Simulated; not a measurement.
CH₄BClN₂: molecular dynamics (part 1 of 3)

The run: molecular dynamics of CH₄BClN₂, SMILES N=C(Cl)BN. Method and program: RKS r2SCAN/6-31G*.

The geometry comes from this level: PBE0-D4/def2-TZVP. Figures and captions count atoms from 1; the log counts them from 0 in places.

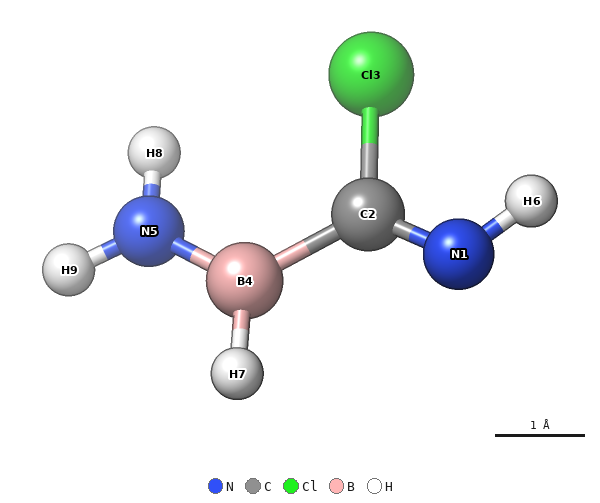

*The structure as given in the input (ball-and-stick view, seen at a tilt; atoms are numbered from 1 in the order of the input).*

Bond lengths as drawn: B–C 1.58 Å, B–H 1.19 Å, B–N 1.38 Å, C–Cl 1.80 Å, C–N 1.25 Å and H–N 1.01 to 1.02 Å.

Input file
```yaml
crystal:
  periodic: [false, false, false]
  atoms:
    - {symbol: N, position_ang: [2.087056, 0.211371, 0.227177]}
    - {symbol: C, position_ang: [0.894166, 0.312848, -0.130703]}
    - {symbol: Cl, position_ang: [0.403033, 1.482653, -1.412572]}
    - {symbol: B, position_ang: [-0.279854, -0.549586, 0.484553]}
    - {symbol: N, position_ang: [-1.570604, -0.380752, 0.034575]}
    - {symbol: H, position_ang: [2.725186, 0.835935, -0.264301]}
    - {symbol: H, position_ang: [-0.014706, -1.338423, 1.337230]}
    - {symbol: H, position_ang: [-1.805669, 0.284027, -0.686459]}
    - {symbol: H, position_ang: [-2.350106, -0.904273, 0.393302]}
basis:
  gaussian: {orbitals: "6-31G*"}
hamiltonian: {xc: {name: r2SCAN}}
md: {timestep: 1 fs, n_steps: 50, ensemble: nvt_langevin, temperature: 1500, initial_velocities: maxwell_boltzmann, friction: 0.01, seed: 237}
```

Run as:
```bash
dft run in.yaml --threads 2 --pin off --events-out ev --progress --plain --max-ram 4352MiB
```

What the program printed
```
Functional definition: r2SCAN
  name "r2SCAN"
  cite "Furness, Kaplan, Ning, Perdew & Sun, J. Phys. Chem. Lett. 11, 8208 (2020) doi:10.1021/acs.jpclett.0c02405"
  cite "Furness, Kaplan, Ning, Perdew & Sun, J. Phys. Chem. Lett. 11, 9248 (2020) doi:10.1021/acs.jpclett.0c03077"
  parent r2scan
  parameter k0 = 0.174
  parameter k1 = 0.065
  parameter a1 = 4.9479
  exchange = r2scan_x(k0 = k0, k1 = k1, a1 = a1)
  correlation = r2scan_c
1067 factors; their error is unknown
mean field evaluation 1: about -17268.7958 eV, gradient 6.6e1 eV
mean field evaluation 2: about -17240.7330 eV, gradient 1.2e2 eV
mean field evaluation 4: about -17277.5493 eV, gradient 1.1e1 eV
mean field evaluation 8: about -17277.8181 eV, gradient 5.8e-2 eV
mean field evaluation 16: about -17277.7609 eV, gradient 1.3e-4 eV
mean field -17277.76094514 eV, -634.9460034470 hartree, gradient 2.0e-5 eV, S^2 0.000000; 0 other end points of the search recorded, 0 dependent functions left out
the calculation of the forces begins
reference -17277.76095170 eV, -634.9460036881 hartree; 23, 23 occupied and 64, 64 virtual orbitals, 1067 factors
md step     0: t =     0.00 fs  T =  1333.3 K  F+E_penalty+E_count = -17277.76094514 eV  E_kin = 1.551120 eV  (29 SCF iters)
these checks for a lower state are left out or cut short: starts, cluster_reference, orbital_swaps, neighbouring_geometries, increment
1067 factors; their error is unknown
mean field -17277.61761804 eV, -634.9407362732 hartree, gradient 8.6e-6 eV, S^2 0.000000; 0 other end points of the search recorded, 0 dependent functions left out
the calculation of the forces begins
reference -17277.61762461 eV, -634.9407365147 hartree; 23, 23 occupied and 64, 64 virtual orbitals, 1067 factors
md step     1: t =     1.00 fs  T =  1272.9 K  F+E_penalty+E_count = -17277.61761804 eV  E_kin = 1.480849 eV  (32 SCF iters)
[... from here on the SCF iterations and repeated set-up lines of each step are left out, up to the last step ...]
md step     2: t =     2.00 fs  T =  1115.8 K  F+E_penalty+E_count = -17277.36330812 eV  E_kin = 1.298103 eV  (32 SCF iters)
md step     3: t =     3.00 fs  T =   978.9 K  F+E_penalty+E_count = -17277.20967345 eV  E_kin = 1.138766 eV  (33 SCF iters)
md step     4: t =     4.00 fs  T =  1006.2 K  F+E_penalty+E_count = -17277.22234409 eV  E_kin = 1.170496 eV  (33 SCF iters)
md step     5: t =     5.00 fs  T =  1030.7 K  F+E_penalty+E_count = -17277.29338173 eV  E_kin = 1.199033 eV  (33 SCF iters)
md step     6: t =     6.00 fs  T =   922.8 K  F+E_penalty+E_count = -17277.19637561 eV  E_kin = 1.073494 eV  (32 SCF iters)
md step     7: t =     7.00 fs  T =   733.5 K  F+E_penalty+E_count = -17276.92376037 eV  E_kin = 0.853333 eV  (32 SCF iters)
md step     8: t =     8.00 fs  T =   731.7 K  F+E_penalty+E_count = -17276.86573909 eV  E_kin = 0.851173 eV  (32 SCF iters)
md step     9: t =     9.00 fs  T =   793.8 K  F+E_penalty+E_count = -17276.95918209 eV  E_kin = 0.923448 eV  (32 SCF iters)
md step    10: t =    10.00 fs  T =   712.7 K  F+E_penalty+E_count = -17276.89230998 eV  E_kin = 0.829145 eV  (32 SCF iters)
md step    11: t =    11.00 fs  T =   682.4 K  F+E_penalty+E_count = -17276.81823536 eV  E_kin = 0.793878 eV  (33 SCF iters)
md step    12: t =    12.00 fs  T =   715.9 K  F+E_penalty+E_count = -17276.86853166 eV  E_kin = 0.832788 eV  (32 SCF iters)
md step    13: t =    13.00 fs  T =   784.0 K  F+E_penalty+E_count = -17277.01516623 eV  E_kin = 0.912059 eV  (33 SCF iters)
md step    14: t =    14.00 fs  T =   904.6 K  F+E_penalty+E_count = -17277.15381013 eV  E_kin = 1.052301 eV  (32 SCF iters)
md step    15: t =    15.00 fs  T =   993.2 K  F+E_penalty+E_count = -17277.14629967 eV  E_kin = 1.155425 eV  (32 SCF iters)
md step    16: t =    16.00 fs  T =   907.7 K  F+E_penalty+E_count = -17276.97524789 eV  E_kin = 1.055913 eV  (32 SCF iters)
md step    17: t =    17.00 fs  T =  1020.7 K  F+E_penalty+E_count = -17277.06014252 eV  E_kin = 1.187384 eV  (31 SCF iters)
md step    18: t =    18.00 fs  T =  1276.0 K  F+E_penalty+E_count = -17277.36800710 eV  E_kin = 1.484402 eV  (51 SCF iters)
md step    19: t =    19.00 fs  T =  1432.5 K  F+E_penalty+E_count = -17277.38419004 eV  E_kin = 1.666476 eV  (32 SCF iters)
md step    20: t =    20.00 fs  T =  1154.8 K  F+E_penalty+E_count = -17277.11575002 eV  E_kin = 1.343454 eV  (33 SCF iters)
md step    21: t =    21.00 fs  T =   966.7 K  F+E_penalty+E_count = -17276.91974142 eV  E_kin = 1.124629 eV  (32 SCF iters)
md step    22: t =    22.00 fs  T =  1066.7 K  F+E_penalty+E_count = -17276.95932912 eV  E_kin = 1.240885 eV  (33 SCF iters)
md step    23: t =    23.00 fs  T =  1286.9 K  F+E_penalty+E_count = -17277.11784698 eV  E_kin = 1.497067 eV  (32 SCF iters)
md step    24: t =    24.00 fs  T =  1431.7 K  F+E_penalty+E_count = -17277.12202497 eV  E_kin = 1.665545 eV  (33 SCF iters)
md step    25: t =    25.00 fs  T =  1123.5 K  F+E_penalty+E_count = -17276.83394336 eV  E_kin = 1.306961 eV  (33 SCF iters)
md step    26: t =    26.00 fs  T =  1031.3 K  F+E_penalty+E_count = -17276.75877981 eV  E_kin = 1.199701 eV  (34 SCF iters)
md step    27: t =    27.00 fs  T =  1357.5 K  F+E_penalty+E_count = -17276.99273990 eV  E_kin = 1.579185 eV  (34 SCF iters)
md step    28: t =    28.00 fs  T =  1455.3 K  F+E_penalty+E_count = -17277.03830265 eV  E_kin = 1.693017 eV  (33 SCF iters)
md step    29: t =    29.00 fs  T =  1375.9 K  F+E_penalty+E_count = -17276.90330257 eV  E_kin = 1.600622 eV  (32 SCF iters)
md step    30: t =    30.00 fs  T =  1319.8 K  F+E_penalty+E_count = -17276.85100334 eV  E_kin = 1.535363 eV  (33 SCF iters)
md step    31: t =    31.00 fs  T =  1389.7 K  F+E_penalty+E_count = -17277.00941572 eV  E_kin = 1.616673 eV  (33 SCF iters)
md step    32: t =    32.00 fs  T =  1420.6 K  F+E_penalty+E_count = -17277.21462640 eV  E_kin = 1.652603 eV  (32 SCF iters)
md step    33: t =    33.00 fs  T =  1472.5 K  F+E_penalty+E_count = -17277.30056684 eV  E_kin = 1.713011 eV  (32 SCF iters)
md step    34: t =    34.00 fs  T =  1253.9 K  F+E_penalty+E_count = -17277.11450621 eV  E_kin = 1.458759 eV  (32 SCF iters)
md step    35: t =    35.00 fs  T =   997.7 K  F+E_penalty+E_count = -17276.78729603 eV  E_kin = 1.160699 eV  (33 SCF iters)
md step    36: t =    36.00 fs  T =   972.4 K  F+E_penalty+E_count = -17276.84534862 eV  E_kin = 1.131274 eV  (33 SCF iters)
md step    37: t =    37.00 fs  T =  1124.6 K  F+E_penalty+E_count = -17277.09512930 eV  E_kin = 1.308307 eV  (33 SCF iters)
md step    38: t =    38.00 fs  T =  1025.6 K  F+E_penalty+E_count = -17277.00735761 eV  E_kin = 1.193110 eV  (33 SCF iters)
md step    39: t =    39.00 fs  T =   825.1 K  F+E_penalty+E_count = -17276.75706419 eV  E_kin = 0.959911 eV  (34 SCF iters)
md step    40: t =    40.00 fs  T =   765.9 K  F+E_penalty+E_count = -17276.71058387 eV  E_kin = 0.891027 eV  (33 SCF iters)
md step    41: t =    41.00 fs  T =   888.5 K  F+E_penalty+E_count = -17276.81315622 eV  E_kin = 1.033598 eV  (33 SCF iters)
md step    42: t =    42.00 fs  T =   979.7 K  F+E_penalty+E_count = -17276.90407651 eV  E_kin = 1.139711 eV  (33 SCF iters)
md step    43: t =    43.00 fs  T =  1058.6 K  F+E_penalty+E_count = -17276.91270158 eV  E_kin = 1.231546 eV  (33 SCF iters)
md step    44: t =    44.00 fs  T =   920.3 K  F+E_penalty+E_count = -17276.73729695 eV  E_kin = 1.070607 eV  (33 SCF iters)
md step    45: t =    45.00 fs  T =   792.7 K  F+E_penalty+E_count = -17276.60889153 eV  E_kin = 0.922147 eV  (34 SCF iters)
md step    46: t =    46.00 fs  T =  1008.6 K  F+E_penalty+E_count = -17276.88648362 eV  E_kin = 1.173305 eV  (33 SCF iters)
md step    47: t =    47.00 fs  T =  1156.6 K  F+E_penalty+E_count = -17277.10839056 eV  E_kin = 1.345546 eV  (33 SCF iters)
md step    48: t =    48.00 fs  T =  1236.5 K  F+E_penalty+E_count = -17277.01794338 eV  E_kin = 1.438464 eV  (33 SCF iters)
md step    49: t =    49.00 fs  T =  1023.0 K  F+E_penalty+E_count = -17276.82536537 eV  E_kin = 1.190050 eV  (51 SCF iters)
these checks for a lower state are left out or cut short: starts, cluster_reference, orbital_swaps, neighbouring_geometries, increment
1067 factors; their error is unknown
mean field evaluation 416: about -17276.7962 eV, gradient 1.5e-4 eV
mean field -17276.79619960 eV, -634.9105497022 hartree, gradient 9.7e-6 eV, S^2 0.000000; 0 other end points of the search recorded, 0 dependent functions left out
the calculation of the forces begins
reference -17276.79620631 eV, -634.9105499489 hartree; 23, 23 occupied and 64, 64 virtual orbitals, 1067 factors
1067 factors; their error is unknown
mean field -17276.79619960 eV, -634.9105497022 hartree, gradient 9.8e-6 eV, S^2 0.000000; 1 other end points of the search recorded, 0 dependent functions left out
the calculation of the forces begins
reference -17276.79620631 eV, -634.9105499489 hartree; 23, 23 occupied and 64, 64 virtual orbitals, 1067 factors
md step    50: t =    50.00 fs  T =  1146.1 K  F+E_penalty+E_count = -17276.79619960 eV  E_kin = 1.333255 eV  (52 SCF iters)
```

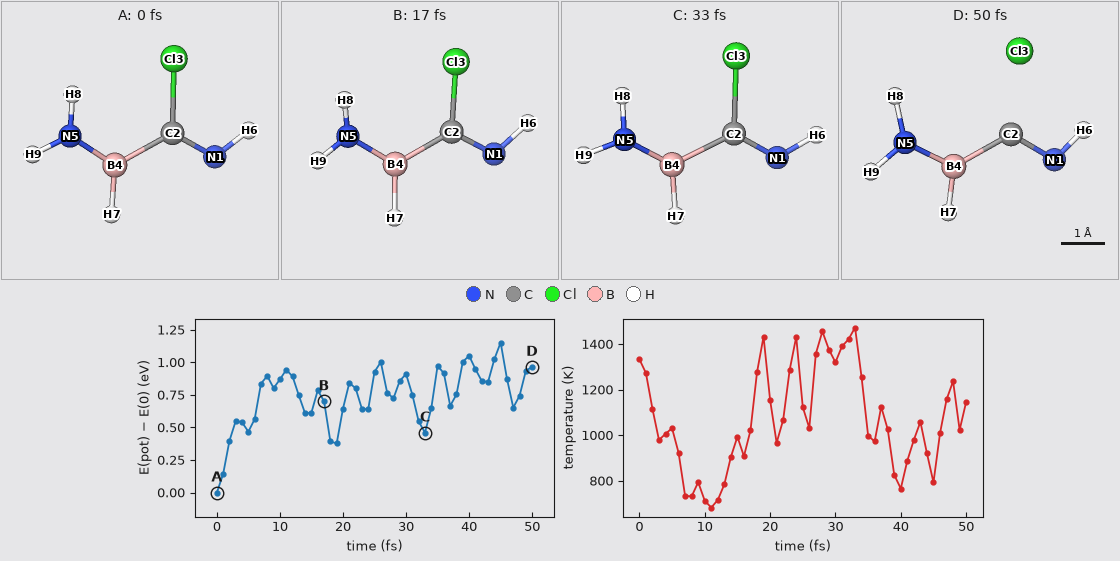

*Frames of the molecular dynamics (ball-and-stick, seen at a tilt) above the curves, on which the letters mark them.*

The trajectory kept here has 51 frames over 50 fs. The temperature starts at 1333 K, ranges from 682 to 1472 K and averages 1120 K over the second half. The potential energy ends 0.965 eV above its first value. After an unweighted best fit of the last frame on the first, the root-mean-square displacement is 0.20 Å, and Cl3 has moved furthest (0.35 Å).

```
Total energy: -17276.79620631 eV, -634.9105499489 hartree
Atom 0 at     2.196578     0.498826    -0.203785 Å, force    -3.629228    -0.763509     0.498780 eV/Å
Atom 1 at     0.909807     0.442194    -0.290445 Å, force     1.680671     0.083402    -0.036067 eV/Å
Atom 2 at    -0.008200     1.826789    -1.440498 Å, force     0.491980    -1.265761     1.126637 eV/Å
Atom 3 at     0.056346    -0.620049     0.501154 Å, force    -2.448656     1.172551    -1.499159 eV/Å
Atom 4 at    -1.347579    -0.732796     0.496225 Å, force    -1.742311     0.335407    -1.346174 eV/Å
Atom 5 at     2.370382     1.349191    -0.663667 Å, force     1.683307     1.721997    -1.207455 eV/Å
Atom 6 at     0.560499    -1.414428     1.117046 Å, force     1.399515    -1.152940     1.183012 eV/Å
Atom 7 at    -2.095021    -0.223471    -0.190302 Å, force     2.532007    -1.589238     2.437842 eV/Å
Atom 8 at    -1.705209    -1.541746     1.072509 Å, force     0.032714     1.458090    -1.157417 eV/Å
Dipole moment:    -0.444576    -0.330399     0.204761 e Å
```

Trajectory as extended XYZ (Å, eV, eV/Å), 48 of the 51 frames kept, from step=0 to step=50
```
9
Properties=species:S:1:pos:R:3:forces:R:3 step=0 time_fs=0.0 energy=-17277.76095 temperature=1333.3
N     2.0871    0.2114    0.2272    0.6881  -0.2485   0.3977
C     0.8942    0.3128   -0.1307   -0.5319  -0.2896   0.1771
Cl    0.4030    1.4827   -1.4126   -0.2454   0.4704  -0.5260
B    -0.2799   -0.5496    0.4846    0.2951  -0.0603   0.1247
N    -1.5706   -0.3808    0.0346   -0.0808   0.0259  -0.0435
H     2.7252    0.8359   -0.2643    0.1628   0.1312  -0.0970
H    -0.0147   -1.3384    1.3372    0.0031  -0.0557   0.0566
H    -1.8057    0.2840   -0.6865   -0.0926   0.1550  -0.1762
H    -2.3501   -0.9043    0.3933   -0.1982  -0.1284   0.0865
9
Properties=species:S:1:pos:R:3:forces:R:3 step=1 time_fs=1.0 energy=-17277.61762 temperature=1272.9
N     2.0853    0.2181    0.2037    0.5523  -0.6388   0.9176
C     0.8906    0.3192   -0.1394   -0.3983  -0.3836   0.2177
Cl    0.3974    1.4816   -1.4084   -0.3803   0.6550  -0.6850
B    -0.2742   -0.5438    0.4832    0.9626  -0.8876   0.9655
N    -1.5546   -0.3940    0.0495   -1.4168   1.7682  -2.0262
H     2.7296    0.8466   -0.2475    0.4034   0.4338  -0.4479
H    -0.0407   -1.3780    1.3595    0.0199   0.6147  -0.5530
H    -1.8105    0.3157   -0.7230    0.4169  -1.5826   1.7101
H    -2.3239   -0.9159    0.4410   -0.1599   0.0210  -0.0989
9
Properties=species:S:1:pos:R:3:forces:R:3 step=2 time_fs=2.0 energy=-17277.36331 temperature=1115.8
N     2.0831    0.2254    0.1785    0.4235  -1.0550   1.3891
C     0.8861    0.3242   -0.1490   -0.2134  -0.4265   0.2428
Cl    0.3922    1.4806   -1.4040   -0.5391   0.8445  -0.8603
B    -0.2671   -0.5382    0.4815    1.4508  -1.4833   1.5698
N    -1.5392   -0.4064    0.0617   -2.3802   2.4891  -2.9029
H     2.7325    0.8547   -0.2391    0.6432   0.7405  -0.7489
H    -0.0658   -1.4061    1.3783    0.1188   1.0536  -0.9297
H    -1.8133    0.3319   -0.7427    0.6221  -2.3200   2.5091
H    -2.2960   -0.9296    0.4839   -0.1257   0.1571  -0.2691
9
Properties=species:S:1:pos:R:3:forces:R:3 step=3 time_fs=3.0 energy=-17277.20967 temperature=978.9
N     2.0796    0.2324    0.1526    0.6773  -1.1819   1.6573
C     0.8804    0.3277   -0.1580   -0.0391  -0.4114   0.2093
Cl    0.3879    1.4804   -1.3994   -0.7194   1.0309  -1.0317
B    -0.2584   -0.5344    0.4797    1.6706  -1.8494   1.9261
N    -1.5263   -0.4170    0.0705   -2.7122   2.7355  -3.1718
H     2.7357    0.8709   -0.2391    0.5702   0.7376  -0.8221
H    -0.0876   -1.4203    1.3893    0.2656   1.2615  -1.0934
H    -1.8093    0.3289   -0.7382    0.5981  -2.4696   2.6428
H    -2.2620   -0.9407    0.5220   -0.3110   0.1467  -0.3165
9
Properties=species:S:1:pos:R:3:forces:R:3 step=4 time_fs=4.0 energy=-17277.22234 temperature=1006.2
N     2.0764    0.2389    0.1266    1.3620  -0.8938   1.6756
C     0.8740    0.3300   -0.1664    0.2278  -0.3326   0.1397
Cl    0.3847    1.4810   -1.3947   -0.9134   1.2054  -1.1892
B    -0.2488   -0.5322    0.4798    1.6159  -2.0042   1.9982
N    -1.5157   -0.4245    0.0745   -2.5270   2.5692  -2.8834
H     2.7498    0.8950   -0.2449    0.0009   0.2815  -0.6347
H    -0.1081   -1.4221    1.3885    0.4499   1.2653  -1.0453
H    -1.8028    0.3069   -0.7052    0.3986  -2.1058   2.1898
H    -2.2272   -0.9403    0.5585   -0.6147   0.0150  -0.2507
9
Properties=species:S:1:pos:R:3:forces:R:3 step=5 time_fs=5.0 energy=-17277.29338 temperature=1030.7
N     2.0747    0.2455    0.1012    2.1347  -0.4791   1.6350
C     0.8683    0.3324   -0.1747    0.5418  -0.2291   0.0701
Cl    0.3820    1.4823   -1.3914   -1.1006   1.3577  -1.3232
B    -0.2378   -0.5310    0.4825    1.2703  -1.9075   1.7032
N    -1.5079   -0.4299    0.0752   -1.8463   1.6079  -1.7022
H     2.7725    0.9204   -0.2529   -0.7355  -0.3135  -0.4042
H    -0.1259   -1.4128    1.3705    0.6714   1.0343  -0.7306
H    -1.7959    0.2672   -0.6491   -0.0950  -0.9541   0.9174
H    -2.1974   -0.9327    0.5927   -0.8408  -0.1166  -0.1654
```

The run behind this (9 atoms in its input) took 2.6 min of wall time on 2 threads of Arm Neoverse V1. The host was shared, and the program was a development build.
